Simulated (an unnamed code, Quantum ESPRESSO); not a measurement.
# RbCl (Fm-3m): Raman and infrared activity

Which lines does RbCl (Fm-3m) show in Raman and infrared spectra?

Calculated with Quantum ESPRESSO 8.0 development, patched; DFT LDA, scalar-relativistic, plane waves, PseudoDojo norm-conserving pseudopotentials.

The database entry behind the starting cell differs from later determinations by our own check (about 0.5 % short), so it need not match the best structure at ambient conditions.

### 1. The starting structure

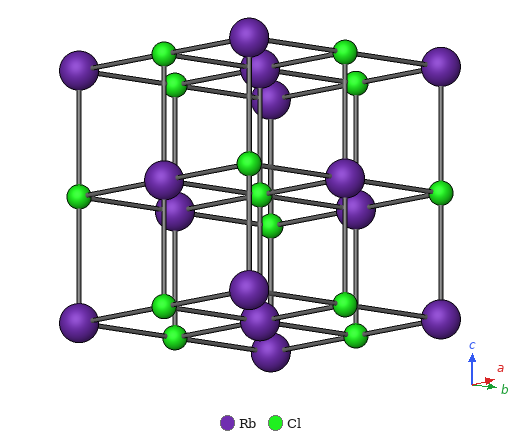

Start, viewed from a free direction; rubidium purple, chlorine green. This picture shows the conventional cell, with its axes. Some periodic images of atoms are drawn too.

Structure file:

```cif
data_structure
_symmetry_space_group_name_H-M 'Fm-3m'
_symmetry_Int_Tables_number 225
_cell_length_a 6.5480
_cell_length_b 6.5480
_cell_length_c 6.5480
_cell_angle_alpha 90.000
_cell_angle_beta 90.000
_cell_angle_gamma 90.000
_cell_volume 280.75
loop_
_atom_site_label
_atom_site_type_symbol
_atom_site_symmetry_multiplicity
_atom_site_Wyckoff_symbol
_atom_site_fract_x
_atom_site_fract_y
_atom_site_fract_z
_atom_site_occupancy
Rb1 Rb 4 a 0.00000 0.00000 0.00000 1
Cl1 Cl 4 b 0.00000 0.50000 0.00000 1
```

### 2. A probe with smearing

A cheap run with smearing and empty bands tells whether the crystal has a gap, which decides between fixed occupations and smearing later on.

Contents of probe.in:

```
&control
   calculation = 'scf'
   prefix = 'x'
   outdir = './tmp'
   pseudo_dir = './pseudo'
   tprnfor = .true.
   tstress = .true.
   verbosity = 'high'
/
&system
   ibrav = 0
   nat = 2
   ntyp = 2
   ecutwfc = 56.0
   occupations = 'smearing'
   smearing = 'gaussian'
   degauss = 0.01
/
&electrons
   conv_thr = 1.0d-07
   mixing_beta = 0.7
   electron_maxstep = 100
/
ATOMIC_SPECIES
 Rb     85.4678  Rb.upf
 Cl     35.4500  Cl.upf
CELL_PARAMETERS angstrom
    -3.274000000    0.000000000    3.274000000
     0.000000000    3.274000000    3.274000000
    -3.274000000    3.274000000    0.000000000
ATOMIC_POSITIONS crystal
 Rb     0.000000000   0.000000000   0.000000000
 Cl     0.500000000   0.500000000   0.500000000
K_POINTS automatic
 6 6 6 0 0 0
```

Run with:

```bash
OMP_NUM_THREADS=1 mpirun -n 2 pw.x -nk 2 -in probe.in > probe.out
```

Then come: relaxation; ground state; linear response at Γ; zone-centre analysis; sum rules set otherwise (asr no); sum rules set otherwise: a sum rule for molecules or wires on a crystal; the LO-TO splitting (1 0 0); cross-check with the unnamed code; side by side: QE PseudoDojo and the unnamed code, PseudoDojo. Settings of the main run: cutoff 56 Ry, 6×6×6 k-mesh, fixed occupations, response threshold 1.00e-18, field response on, Raman on, q point (0, 0, 0).

Q: Predict the highest mode moved by the LO-TO term and mean high-frequency dielectric constant.

No mode is Raman active in this structure; the strongest infrared line lies at 132 cm⁻¹. At the LDA level the optical modes of RbCl (Fm-3m) at the zone centre (no LO-TO term) lie at 132 cm⁻¹. Along the directions run, the highest mode that the macroscopic field moves lies at 183 cm⁻¹.

- volume per atom: 32.4 Å³
- gap on the k-mesh: 4.85 eV
- highest optical zone-centre mode (no LO-TO term): 131.9 cm⁻¹
- highest mode moved by the LO-TO term: 183.1 cm⁻¹
- mean high-frequency dielectric constant: 2.52
- largest Born charge in size (third of the trace): 1.16 e
- mean static dielectric constant: 4.85
- imaginary optical modes at the zone centre (no q mesh in this session): none
- largest difference from the unnamed code, PseudoDojo: 0 cm⁻¹

Lattice motion raises the mean dielectric constant from 2.52 to 4.853. The Born charge of Rb is 1.158 e against a formal charge of +1, somewhat above it. The Lyddane-Sachs-Teller relation holds: (ωLO/ωTO)² is 1.93 and ε₀/ε∞ is 1.93. QE PseudoDojo and the unnamed code, PseudoDojo agree to 0.01 cm⁻¹ (0.008 % of the highest mode compared) on all solved modes but the acoustic ones at Γ, without the LO-TO term. These are harmonic frequencies at zero temperature: anharmonic shifts and linewidths and thermal expansion are left out. The build is a development version in which the Raman tensors of release 7.5 are mended; dynmat.x leaves out the electro-optic term of LO lines.

Wall times in the study that this comes from, which may hold more runs than are used here (LDA, RbCl, 2 atoms, k-mesh 6×6×6), on shared hosts:

| program | run | cutoff | hardware | runs | wall time |
| --- | --- | --- | --- | --- | --- |
| unnamed code | DFPT phonons and Raman tensors | 761.9 eV | 2 threads of Intel Xeon Platinum 8559C (Emerald Rapids) | 1 | 73 s |

Each time is that of one step. Some steps read the files of earlier runs, which need not all be listed here.

[Host names and launcher messages were left out of these logs when they were recorded.]

[Logs are printed without paths, hosts, clocks, repeated set-up lines and the standing remarks that a program may print on its own settings, such as how far it seeks lower states.]

[Hosts, paths, dates, database ids (printed as entryN), source tags and the programs' standing remarks are cut or masked in the printed files.]
